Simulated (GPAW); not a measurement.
# A GW chain in GPAW: SrMg2Sb2 (P-3m1), part 2 of 2

How does a plane-wave GW calculation on SrMg2Sb2 (P-3m1) run from the first input to the gap?

GPAW 26.7.0; LDA and many-body steps on it, plane waves. Known limits of the many-body steps: not at the basis limit; no spin-orbit coupling; coarse k mesh.

So far. Step 2 (Ground state): The gap is indirect, with the least direct gap 0.59 eV higher. Step 3 (Empty states on the mesh, 3×3×2 mesh, 96 bands): On this mesh the gap is 1.225 eV. The earlier step found 0.945 eV, so this mesh misses an edge.

### 4. Screening and self-energy, 3×3×2 mesh, 86 bands, screening to 40 eV

G0W0 replaces the xc potential by the self-energy, built once from these orbitals. Only a window of levels is corrected, while the sums run over the empty bands that the input names.

This step: G0W0 on LDA, plane waves, PAW.

run.py

```python
import json
import numpy as np
from gpaw.mpi import world
from gpaw.response.g0w0 import G0W0

gw = G0W0('full.gpw',
    filename='gw',
    kpts=[0, 2],
    bands=(28, 32),
    ecut=40,
    nbands=86,
    integrate_gamma='WS',
    ppa=True)
gw.calculate()
res = {mode: {k: v for k, v in r.items() if k != 'sigma_eskwn'}
       for mode, r in gw.all_results.items()}

if world.rank == 0:
    with open('result.json', 'w') as f:
        json.dump(res, f, default=lambda x: x.tolist())
```

Started as:

```
$ mpirun -n 4 gpaw python run.py
```

Numbers of over 12 decimals in the logs are rounded to 6 here.

Log:

```text
Using integrator: PointIntegrator
FrequencyGridDescriptor(from 0.000+0.000j to 0.000+27.211j eV, 2 points)
Nonperiodic BCs:  [False False False]
Using integrator: PointIntegrator
FrequencyGridDescriptor(from 0.000+0.000j to 0.000+27.211j eV, 2 points)
Nonperiodic BCs:  [False False False]
  ___  _ _ _
 |   || | | |
 | | || | | |
 |__ ||_____|
 |___|

BZ k-points: Symmetries present (total): 12

  [... matrices ...]
18 k-points: 3 x 3 x 2 Monkhorst-Pack grid + [0.000000,0.000000,1/4]
6 k-points in the irreducible part of the Brillouin zone
       k-points in crystal coordinates                weights
   0:     0.00000000    0.00000000    0.00000000          1/18
   1:     0.00000000    0.00000000    0.50000000          1/18
   2:     0.33333333    0.00000000    0.00000000          6/18
   3:     0.33333333    0.00000000    0.50000000          6/18
   4:     0.33333333    0.33333333    0.00000000          2/18
   5:     0.33333333    0.33333333    0.50000000          2/18

Distributing spins, k-points and bands (1 x 2 x 4) over 4 processes
Number of blocks: 1

Quasi particle states:
k-points (IBZ indices): [0, 2]
Band range: (28, 32)
  [... matrices ...]
Computational parameters:
Plane wave cut-off: 40 eV
Number of bands: 86
Coulomb cutoff: None
Broadening: 0.1 eV

fxc modes: GW
Kernel: RPA
Using Godby-Needs plasmon-pole approximation:
  Fitting energy: i*E0, E0 = 1.000 Hartree
Summing all q:

Calculating screened Coulomb potential
No Coulomb truncation
FrequencyGridDescriptor(from 0.000+0.000j to 0.000+27.211j eV, 2 points)
Removing empty qpoint cache files...

Calculating chi0 body with:
    Ground state adapter containing:
    Number of spins: 1
    Number of kpoints: 18
    Number of irreducible kpoints: 6
    Number of completely occupied states: 30
    Number of partially occupied states: 30
    Occupied states memory: 10.546875 M / cpu

    Linear response parametrization:
    q_c: [0.0, 0.0, 0.0]
    Number of frequency points: 2
    Planewave cutoff: 40.0
    Number of bands: 86
    Number of planewaves: 99
    Broadening (eta): 1e-06
    comm.size: 4
    kncomm.size: 4
    blockcomm.size: 1

    Memory estimate of potentially large arrays:
        chi0_wGG: 0.299103 M / cpu
Integrating chi0 body.

Symmetries of q_c:
    Direct symmetries (Uq -> q): 12
    Indirect symmetries (TUq -> q): 0
In total 12 allowed symmetries.

  [... matrices ...]
6 groups of equivalent kpoints. 66.666667% reduction.

Integral kind: response function
Integrating chi0 head and wings.

Symmetries of q_c:
    Direct symmetries (Uq -> q): 12
    Indirect symmetries (TUq -> q): 0
In total 12 allowed symmetries.

  [... matrices ...]
6 groups of equivalent kpoints. 66.666667% reduction.

Integral kind: response function wings

Calculating chi0 body with:
    Ground state adapter containing:
    Number of spins: 1
    Number of kpoints: 18
    Number of irreducible kpoints: 6
    Number of completely occupied states: 30
    Number of partially occupied states: 30
    Occupied states memory: 10.546875 M / cpu

[... the further q-points ...]

Results:
f:      Occupation numbers
eps:     KS-eigenvalues [eV]
vxc:     KS vxc [eV]
exx:     Exact exchange [eV]
sigma:   Self-energies [eV]
dsigma:  Self-energy derivatives
Z:       Renormalization factors
qp:      QP-energies [eV]

k-point 0 (0): (0.000, 0.000, 0.000)                GW
band       f     eps     vxc     exx   sigma  dsigma       Z      qp
                                                                   GW
  28   1.000   4.234 -12.843 -14.151   1.667  -0.268   0.788   4.518
  29   1.000   4.234 -12.843 -14.151   1.667  -0.268   0.788   4.518
  30   0.000   5.769 -10.773  -6.592  -3.154  -0.264   0.791   6.581
  31   0.000   5.822 -11.877  -7.437  -3.138  -0.254   0.797   6.860

k-point 1 (2): (0.333, 0.000, 0.000)                GW
band       f     eps     vxc     exx   sigma  dsigma       Z      qp
                                                                   GW
  28   1.000   3.240 -11.894 -13.218   1.570  -0.279   0.782   3.432
  29   1.000   3.420 -12.240 -13.706   1.720  -0.278   0.782   3.619
  30   0.000   5.459  -9.460  -5.395  -3.235  -0.258   0.795   6.118
  31   0.000   6.846 -10.739  -6.257  -3.372  -0.262   0.793   7.726
```

The job ended after 19 s (4 MPI ranks of Arm Neoverse V1, shared host; peak memory 1.5 GiB; 74 s of CPU time).

Numbers from this step:

```
G0W0 gap on the points computed              : 1.600 eV
least direct G0W0 gap on the computed points : 2.064 eV
Z at the valence top                         : 0.7884
Z at the conduction bottom                   : 0.7948
starting gap on the mesh                     : 1.225 eV
k of the valence top                         : 0, 0, 0
k of the conduction bottom                   : 0.3333, 0, 0
```

The gap on the mesh goes from 1.22 eV to 1.60 eV, a correction of +0.38 eV. The start differs from the 0.94 eV found before because the two sample other k points.

Limits: finite bands, cutoff and mesh; no spin-orbit coupling; coarse k mesh. v1 is the top filled band, c1 the lowest empty one. Levels before and after the correction, in eV, zero at the valence-band top of each column:

```csv
,conduction bottom,valence top
Kohn-Sham,1.22,0.00
G0W0,1.60,0.00
```

```csv
,level,energy (eV)
Kohn-Sham,Γ v2-v1,0.000
Kohn-Sham,Γ c1,1.535
Kohn-Sham,Γ c2,1.588
Kohn-Sham,(0.333 0 0) v2,-0.994
Kohn-Sham,(0.333 0 0) v1,-0.814
Kohn-Sham,(0.333 0 0) c1,1.225
Kohn-Sham,(0.333 0 0) c2,2.612
G0W0,Γ v2-v1,0.000
G0W0,Γ c1,2.064
G0W0,Γ c2,2.343
G0W0,(0.333 0 0) v2,-1.085
G0W0,(0.333 0 0) v1,-0.899
G0W0,(0.333 0 0) c1,1.600
G0W0,(0.333 0 0) c2,3.209
```

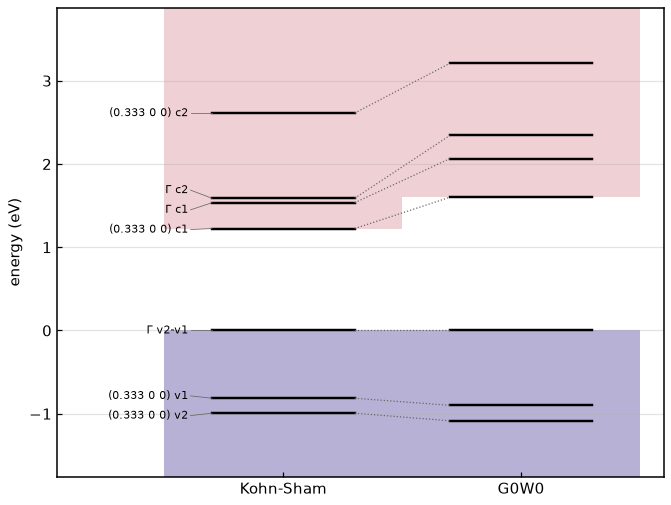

Levels before and after the correction. Shaded: valence and conduction bands.

### 5. Where the time went

Times are wall times on 4 MPI ranks of Arm Neoverse V1, shared host, good to a factor of about two.

```csv
step,time,share,memory (GiB)
ground state,58 s,58 %,0.83
empty states on the mesh,23 s,23 %,0.79
screening and self-energy,19 s,19 %,1.5
```

### 6. Outcome

| Item | Value |
| --- | --- |
| LDA gap | 0.94 eV, indirect |
| G0W0 gap on the mesh | 1.60 eV |
| G0W0 gap over the zone (rigid shift) | 1.32 eV |
| GW settings | 3×3×2 mesh, 86 bands, screening to 40 eV, Godby-Needs plasmon pole |
| known limits | not at the basis limit; no spin-orbit coupling; coarse k mesh |

What this shows: G0W0 moves the gap on the mesh from 1.22 eV to 1.60 eV (+0.38 eV), with Z of 0.79 and 0.79 at the edges. The mesh misses the band edges by 0.28 eV in all; a rigid shift gives 1.32 eV for the zone. Only 2 of the mesh's irreducible points were corrected, so a valley elsewhere could overtake. The dearest step here is «ground state». Bands and cutoff are finite, so the gap is not at the basis limit. The miss can reach some tenths of an eV and take either sign; the mesh is an error of its own. These stock PAW sets were not made for GW. In the G0W0 run levels were corrected at 2 k points alone, so a gap called «on the mesh» is the least over those, and an edge elsewhere would be missed. A denser mesh or path gives a starting gap of 0.94 eV: the GW mesh misses a band edge, so its gaps are not the fundamental one. The 3×3×2 mesh is coarse for this cell, which bears on the long-range parts of exchange and screening. The many-body steps are scalar-relativistic: spin-orbit coupling is not in them.

[Paths, hosts, dates, memory and timing lines, banners, echoed tables and standing remarks are left out of the program output.]

[Logs are printed without paths, hosts, clocks, repeated set-up lines and the standing remarks that a program may print on its own settings, such as how far it seeks lower states.]

[Runs of the session that timed out or met a known fault of the program may be left out.]

[Hosts, paths, dates, database ids (printed as entryN), source tags and the programs' standing remarks are cut or masked in the printed files.]
